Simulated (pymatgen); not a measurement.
# Replacing Br by I in NdBrO: what the powder lines tell

NdBrO in the tetragonal space group P4/nmm; a = 4.017 Å and c = 7.619 Å. Kinematic patterns for neutrons of 1.494 Å, with 50 % of the Br atoms replaced at random by I. Each pattern is scaled to its strongest line.

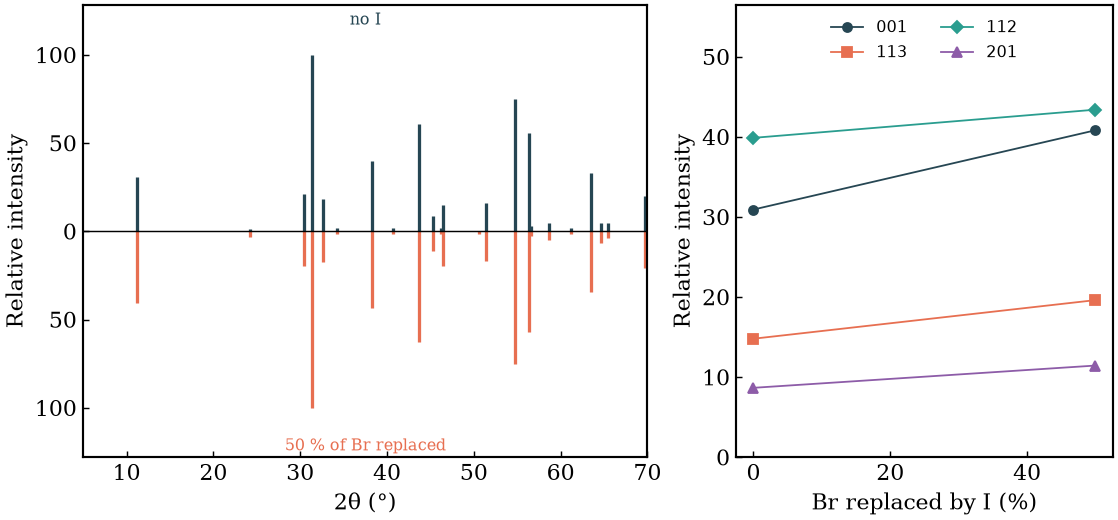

(001) at 11.25° changes most, from 31 % of the strongest line to 41 %. For neutrons Br has a scattering length of 6.8 fm and I one of 5.3 fm, so the site's average goes to 6.0 fm. The cell was kept fixed, so the lines stay where they are; in a real solid solution the lattice constants would change too and shift them.

Unless a measurement is named, the values are calculated.

Run times and hardware (pymatgen, neutron powder pattern, NdBrO): 2 runs, 1.5 s each, on 1 thread of Arm Neoverse V1, shared host.
